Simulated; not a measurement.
## Single-point calculation of Si3Se4

- system: Si3Se4, multiplicity 3
- method: UKS r2SCAN-D4/def2-TZVP

The geometry comes from this level: PBE-D4/def2-SVP.

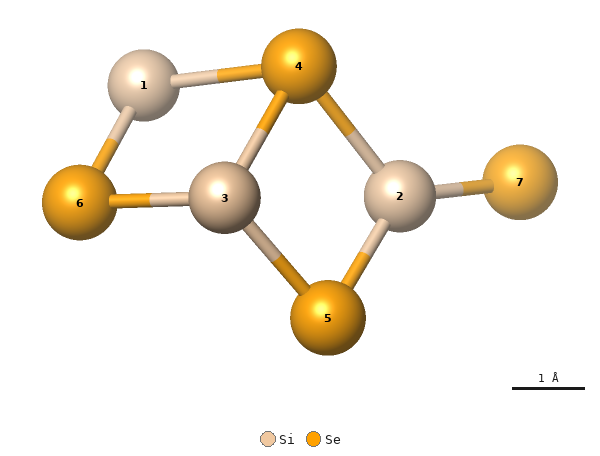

The structure (ball-and-stick view, seen at a tilt; atoms are numbered from 1 in the order of the input).

Input file:
```yaml
crystal:
  periodic: [false, false, false]
  atoms:
    - {symbol: Si, position_ang: [0.588449, 2.466280, 0.451691]}
    - {symbol: Si, position_ang: [0.335669, -1.175206, -1.135408]}
    - {symbol: Si, position_ang: [-0.616414, -0.188650, 1.584506]}
    - {symbol: Se, position_ang: [1.529370, 0.086700, 0.526212]}
    - {symbol: Se, position_ang: [-1.666809, -1.406883, -0.115706]}
    - {symbol: Se, position_ang: [-1.326659, 2.034763, 1.626085]}
    - {symbol: Se, position_ang: [1.156395, -1.816994, -2.937370]}
basis:
  gaussian: {orbitals: def2-TZVP, initial_orbitals: start.molden}
magnetization: {spin_polarized: true, initial_magnetization: 2}
hamiltonian: {xc: r2scan, dispersion: d4}
scf: {omitted_lower_state_checks: [starts]}
output: {orbitals: {seedname: orbitals}}
```

Hardware: 4 threads of AMD EPYC, 23 GiB of memory available, shared host.

Launch command:
```bash
dft run in.yaml --threads 4 --pin off --events-out ev --progress --plain --max-ram 6963MiB
```

The program's output:
```
Functional definition: r2SCAN
  name "r2SCAN"
  cite "Furness, Kaplan, Ning, Perdew & Sun, J. Phys. Chem. Lett. 11, 8208 (2020) doi:10.1021/acs.jpclett.0c02405"
  cite "Furness, Kaplan, Ning, Perdew & Sun, J. Phys. Chem. Lett. 11, 9248 (2020) doi:10.1021/acs.jpclett.0c03077"
  parent r2scan
  parameter k0 = 0.174
  parameter k1 = 0.065
  parameter a1 = 4.9479
  exchange = r2scan_x(k0 = k0, k1 = k1, a1 = a1)
  correlation = r2scan_c
these checks for a lower state are left out or cut short: starts
2304 factors; their error is unknown
mean field evaluation 1: about -285031.8902 eV, gradient 9.8e0 eV
mean field evaluation 2: about -285031.9990 eV, gradient 2.1e-1 eV
mean field evaluation 4: about -285031.8709 eV, gradient 1.5e-2 eV
mean field evaluation 8: about -285031.8709 eV, gradient 2.0e-5 eV
mean field -285031.87088373 eV, -10474.7280534359 hartree, gradient 2.0e-5 eV, S^2 2.023719; 0 other end points of the search recorded, 0 dependent functions left out
reference -285031.87089955 eV, -10474.7280540173 hartree; 90, 88 occupied and 213, 215 virtual orbitals, 2304 factors
Total energy: -285032.01548597 eV, -10474.7333674701 hartree
Checks for a lower state left out: starts
```

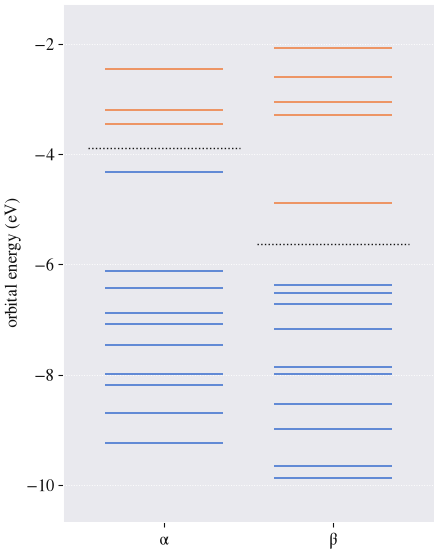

Orbital energies near the frontier for α and β spins; the dotted line parts filled from empty levels, and levels within 0.02 eV of each other stand side by side. α: highest filled −4.33 eV, lowest empty −3.45 eV, 0.88 eV apart; β: highest filled −6.38 eV, lowest empty −4.88 eV, 1.50 eV apart.

Results in brief:

```tsv
quantity	value
outcome	converged
total energy	−285032.0155 eV
mean-field energy	−285031.8709 eV
dispersion energy	−0.1446 eV
⟨S²⟩	2.024
SCF solution under orbital rotations	stable
HOMO (either spin)	−4.33 eV
LUMO (either spin)	−4.88 eV
wall time	12 s (CPU time 42 s)
peak memory	0.92 GiB
```
